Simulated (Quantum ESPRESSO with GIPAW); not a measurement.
# CdH₂O₂: ¹¹³Cd shift tensor and powder pattern

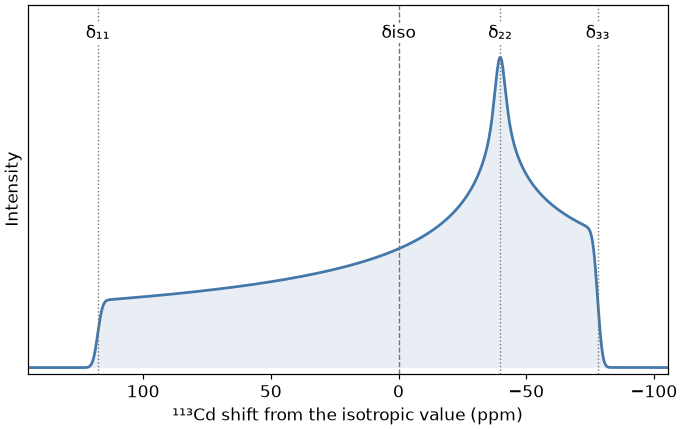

CdH₂O₂ (space group C2, No. 5). Shieldings were computed by the GIPAW method with PBEsol in Quantum ESPRESSO, after the atoms had been relaxed in the given cell. The plot shows what the Cd site would give in a powder that doesn't spin, from the shielding tensor alone; couplings to other nuclei are left out, and 3.6 ppm of broadening is added. No reference line is used, so all values count from the isotropic shift.

Each Cd atom has six O at 2.31 to 2.35 Å. The pattern begins at δ₁₁ = 117.8 ppm, peaks at δ₂₂ = −39.8 ppm and ends at δ₃₃ = −78.0 ppm: the shifts with the field along each of the tensor's own axes. The span is 195.8 ppm and the skew −0.61. Fast spinning at the magic angle would gather all this into one line at zero, the mean of the three. Whether CdH₂O₂ takes this structure at room conditions isn't tested here.

Wall times in the study that this comes from, which may hold more runs than are used here (PBEsol, CdH2O2, 5 atoms, k-mesh 6×6×4, cutoff 55 Ry), all on 4 MPI ranks of Arm Neoverse V2, shared host:

| program | run | wall time |
| --- | --- | --- |
| Quantum ESPRESSO's pw.x | SCF | 31 s |
| Quantum ESPRESSO's gipaw.x | NMR shieldings | 2.9 min |

Each time is that of one step. Some steps read the files of earlier runs, which need not all be listed here.

[This study's Quantum ESPRESSO runs used a patched development version (8.0dev).]
